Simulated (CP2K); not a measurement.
# C4H4 (SMILES C#CC=C) at HF/3-21G

What is the vertical ionisation energy of C4H4 at HF/3-21G? 

Program for the calculation: CP2K 2026.2.

**Experimental background.**

NIST CCCBDB quotes, for the gas: dipole moment 0.22 D.

The runs below are set against these values where they give the same quantity.

## (1) The system as given

C4H4: 8 atoms, total charge 0, spin state singlet. As SMILES, `C#CC=C`. Geometry: relaxed at PBE0-D4/def2-TZVP.

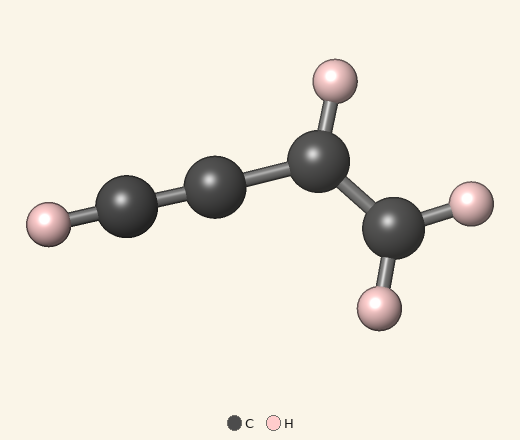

The structure, seen from a chosen angle (carbon dark grey, hydrogen pink).

## (2) The energy at HF/3-21G

mol.inp reads:

```
&GLOBAL
 PROJECT_NAME mol
 RUN_TYPE ENERGY
 PRINT_LEVEL MEDIUM
&END

&FORCE_EVAL
 METHOD QS
 &DFT
  BASIS_SET_FILE_NAME ./3_21g.basis
  POTENTIAL_FILE_NAME POTENTIAL
  &QS
   METHOD GAPW
   EPS_DEFAULT 1.0E-10
  &END
  &MGRID
   CUTOFF 280
   REL_CUTOFF 50
   NGRIDS 4
  &END
  &POISSON
   PERIODIC NONE
   POISSON_SOLVER MULTIPOLE
  &END
  &SCF
   SCF_GUESS ATOMIC
   EPS_SCF 1.0E-07
   MAX_SCF 100
   ADDED_MOS 3
   &DIAGONALIZATION
    ALGORITHM STANDARD
   &END
   &MIXING
    METHOD DIRECT_P_MIXING
    ALPHA 0.4
   &END
  &END
  &XC
   &XC_FUNCTIONAL NONE
   &END
   &HF
    FRACTION 1
    &SCREENING
     EPS_SCHWARZ 1.0E-10
    &END
    &MEMORY
     MAX_MEMORY 1050
    &END
   &END
  &END
  &PRINT
   &MOMENTS
    PERIODIC F
    REFERENCE COM
    MAX_MOMENT 1
   &END
   &MO ON
    ENERGIES T
    OCCUPATION_NUMBERS T
    NDIGITS 6
    &EACH
     QS_SCF 0
    &END
    ADD_LAST NUMERIC
   &END
   &LOWDIN ON
   &END
   &HIRSHFELD OFF
   &END
   &MO_MOLDEN ON
    NDIGITS 8
   &END
  &END
 &END
 &SUBSYS
  &CELL
   ABC 10.1 11.2 9.4
   PERIODIC NONE
  &END
  &COORD
   C      4.147365     7.029240     4.019715
   C      4.894415     6.285040     4.598955
   C      5.796085     5.439060     5.292985
   C      5.686405     4.112780     5.347985
   H      3.481505     7.680230     3.504675
   H      6.618495     5.934780     5.802365
   H      6.408395     3.519770     5.895325
   H      4.877535     3.591430     4.850445
  &END
  &KIND C
   BASIS_SET 3-21G
   POTENTIAL ALL
   LEBEDEV_GRID 194
   RADIAL_GRID 100
  &END
  &KIND H
   BASIS_SET 3-21G
   POTENTIAL ALL
   LEBEDEV_GRID 194
   RADIAL_GRID 100
  &END
 &END
&END
```

Command:

```bash
$ OMP_NUM_THREADS=1 cp2k.psmp mol.inp > mol.out
```

Log:

```text
CP2K| version string:                                       CP2K version 2026.2
[...]
 GLOBAL| Method name                                                        CP2K
[...]
 GLOBAL| Run type                                                         ENERGY
[...]
 DFT| Spin restricted Kohn-Sham (RKS) calculation                            RKS
 DFT| Multiplicity                                                             1
[...]
 DFT| Charge                                                                   0
[...]
 QS| Method:                                                                GAPW
[...]
 QS| Density cutoff [a.u.]:                                                140.0
[...]
 QS| Relative density cutoff [a.u.]:                                        25.0
[...]
                             - Atoms:                                          8
[...]
                             - Spherical basis functions:                     44
[...]
 Number of electrons:                                                         28
[...]
     1 P_Mix/Diag. 0.40E+00    0.4     0.80159598      -154.2229509933 -1.54E+02
[...]
    19 DIIS/Diag.  0.13E-06    0.3     0.00000004      -152.8571039905 -8.53E-14
  *** SCF run converged in    19 steps ***
[...]
  Overlap energy of the core charge distribution:               0.00007449114830
  Self energy of the core charge distribution:               -122.09288231168242
  Core Hamiltonian energy:                                    -26.98077154809644
  Hartree energy:                                              50.69242846170543
  Exchange-correlation energy:                                  0.00000000000000
  Hartree-Fock Exchange energy:                               -21.95175853949807
[...]
                     Mulliken Population Analysis
 #  Atom  Element  Kind  Atomic population                           Net charge
       1     C        1          6.367278                             -0.367278
       2     C        1          6.118602                             -0.118602
       3     C        1          6.195589                             -0.195589
       4     C        1          6.381847                             -0.381847
       5     H        2          0.655380                              0.344620
       6     H        2          0.740397                              0.259603
       7     H        2          0.774823                              0.225177
       8     H        2          0.766084                              0.233916
 # Total charge                             28.000000                  0.000000
[...]
  Dipole moment [Debye]
    X=  0.1898617E+00 Y= -0.4079250E+00 Z=  0.1687354E+00  Total=      0.4805434
 ENERGY| Total FORCE_EVAL ( QS ) energy [hartree]           -152.857103990450383
[...]
```

It took 6 s on 1 thread of Arm Neoverse V1, shared host; peak memory 0.55 GiB.

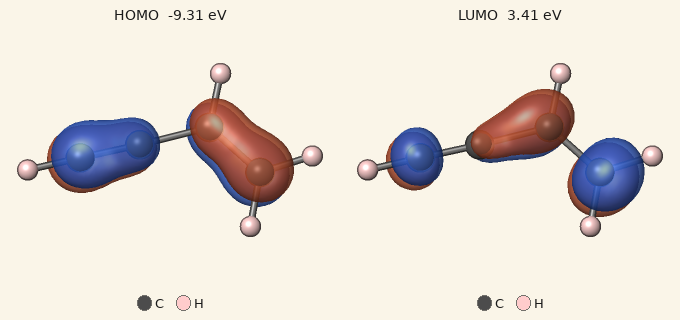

Frontier orbitals of this run, surfaces at ±0.2 Å^-3/2.

## (3) The doublet cation at the same level

job.inp reads:

```
&GLOBAL
  PROJECT_NAME job
  RUN_TYPE ENERGY
  PRINT_LEVEL MEDIUM
&END GLOBAL

&FORCE_EVAL
  METHOD QS
  &DFT
    BASIS_SET_FILE_NAME ./3_21g.basis
    POTENTIAL_FILE_NAME POTENTIAL
    CHARGE 1
    MULTIPLICITY 2
    UNRESTRICTED_KOHN_SHAM T
    &QS
      METHOD GAPW
      EPS_DEFAULT 1.0E-10
    &END QS
    &MGRID
      CUTOFF 280
      REL_CUTOFF 50
      NGRIDS 4
    &END MGRID
    &POISSON
      PERIODIC NONE
      POISSON_SOLVER MULTIPOLE
    &END POISSON
    &SCF
      SCF_GUESS ATOMIC
      EPS_SCF 1.0E-07
      MAX_SCF 150
      ADDED_MOS 3
      &DIAGONALIZATION
        ALGORITHM STANDARD
      &END DIAGONALIZATION
      &MIXING
        METHOD DIRECT_P_MIXING
        ALPHA 0.4
      &END MIXING
    &END SCF
    &XC
      &XC_FUNCTIONAL NONE
      &END XC_FUNCTIONAL
      &HF
        FRACTION 1
        &SCREENING
          EPS_SCHWARZ 1.0E-10
        &END SCREENING
        &MEMORY
          MAX_MEMORY 1050
        &END MEMORY
      &END HF
    &END XC
    &PRINT
      &MOMENTS
        PERIODIC F
        REFERENCE COM
        MAX_MOMENT 1
      &END MOMENTS
      &MO ON
        ENERGIES T
        OCCUPATION_NUMBERS T
        NDIGITS 6
        &EACH
          QS_SCF 0
        &END EACH
        ADD_LAST NUMERIC
      &END MO
      &LOWDIN ON
      &END LOWDIN
      &HIRSHFELD OFF
      &END HIRSHFELD
    &END PRINT
  &END DFT
  &SUBSYS
    &CELL
      ABC 10.1 11.2 9.4
      PERIODIC NONE
    &END CELL
    &COORD
      SCALED T
      C    0.41063020   0.62761071   0.42762926
      C    0.48459554   0.56116429   0.48925053
      C    0.57386980   0.48563036   0.56308351
      C    0.56301040   0.36721250   0.56893457
      H    0.34470347   0.68573482   0.37283777
      H    0.65529653   0.52989107   0.61727287
      H    0.63449455   0.31426518   0.62716223
      H    0.48292426   0.32066339   0.51600479
    &END COORD
    &KIND C
      BASIS_SET 3-21G
      POTENTIAL ALL
      LEBEDEV_GRID 194
      RADIAL_GRID 100
    &END KIND
    &KIND H
      BASIS_SET 3-21G
      POTENTIAL ALL
      LEBEDEV_GRID 194
      RADIAL_GRID 100
    &END KIND
  &END SUBSYS
&END FORCE_EVAL
```

Command:

```bash
$ OMP_NUM_THREADS=1 cp2k.psmp -i job.inp -o job.out
```

Log:

```text
CP2K| version string:                                       CP2K version 2026.2
[...]
 GLOBAL| Method name                                                        CP2K
[...]
 GLOBAL| Run type                                                         ENERGY
[...]
 DFT| Spin unrestricted (spin-polarized) Kohn-Sham calculation               UKS
 DFT| Multiplicity                                                             2
[...]
 DFT| Charge                                                                   1
[...]
 QS| Method:                                                                GAPW
[...]
 QS| Density cutoff [a.u.]:                                                140.0
[...]
 QS| Relative density cutoff [a.u.]:                                        25.0
[...]
                             - Atoms:                                          8
[...]
                             - Spherical basis functions:                     44
[...]
 Number of electrons:                                                         14
[...]
     1 P_Mix/Diag. 0.40E+00    0.5     0.40134480      -150.2104641235 -1.50E+02
[...]
    47 DIIS/Diag.  0.17E-06    0.4     0.00000009      -152.5519550578  1.14E-12
  *** SCF run converged in    47 steps ***
[...]
  Overlap energy of the core charge distribution:               0.00007449130897
  Self energy of the core charge distribution:               -122.09288231168242
  Core Hamiltonian energy:                                    -27.26907929115860
  Hartree energy:                                              51.01868054147036
  Exchange-correlation energy:                                  0.00000000000000
  Hartree-Fock Exchange energy:                               -21.68043810483552
[...]
  Ideal and single determinant S**2 :                    0.750000       0.884434
[...]
                     Mulliken Population Analysis
 #  Atom  Element  Kind  Atomic population (alpha,beta) Net charge  Spin moment
       1     C        1         3.512241     2.590641    -0.102882     0.921600
       2     C        1         2.787399     3.279112    -0.066511    -0.491713
       3     C        1         3.104785     3.008868    -0.113652     0.095917
       4     C        1         3.443143     2.809671    -0.252814     0.633472
       5     H        2         0.245196     0.294472     0.460332    -0.049277
       6     H        2         0.302218     0.316549     0.381233    -0.014331
       7     H        2         0.300863     0.350433     0.348704    -0.049570
       8     H        2         0.304155     0.350254     0.345591    -0.046099
 # Total charge and spin       14.000000    13.000000     1.000000     1.000000
[...]
  Dipole moment [Debye]
    X=  0.8188114E-01 Y= -0.8478138E+00 Z=  0.1381866E+00  Total=      0.8628952
 ENERGY| Total FORCE_EVAL ( QS ) energy [hartree]           -152.551955057793350
[...]
```

Run time: 21 s. Hardware: 1 thread of Arm Neoverse V1, shared host; peak memory 0.58 GiB.

## (4) What came out

Level: HF/3-21G.

| quantity | value |
| --- | --- |
| singlet C4H4: total energy | -152.85710 Eh |
| singlet C4H4: dipole moment | 0.48 D |
| singlet C4H4: HOMO energy | -9.31 eV |
| singlet C4H4: LUMO energy | 3.41 eV |
| singlet C4H4: HOMO–LUMO gap | 12.72 eV |
| doublet cation: total energy | -152.55196 Eh |
| doublet cation: HOMO energy (highest over α and β) | -17.61 eV |
| doublet cation: LUMO energy (lowest over α and β) | -7.39 eV |
| doublet cation: ⟨S²⟩ | 0.884 |
| vertical ionisation energy (to the doublet cation) | 8.304 eV |

The vertical ionisation energy comes to 8.30 eV (191 kcal/mol). −ε(HOMO) before ionisation, 9.31 eV, is 1.01 eV above this ionisation energy. At HF/3-21G: The measured dipole moment is 0.22 D (NIST CCCBDB); the computed value is 0.26 D (118 %) too high. ⟨S²⟩ (doublet cation) is 0.88 where a pure doublet has 0.75: the reference is spin-contaminated.
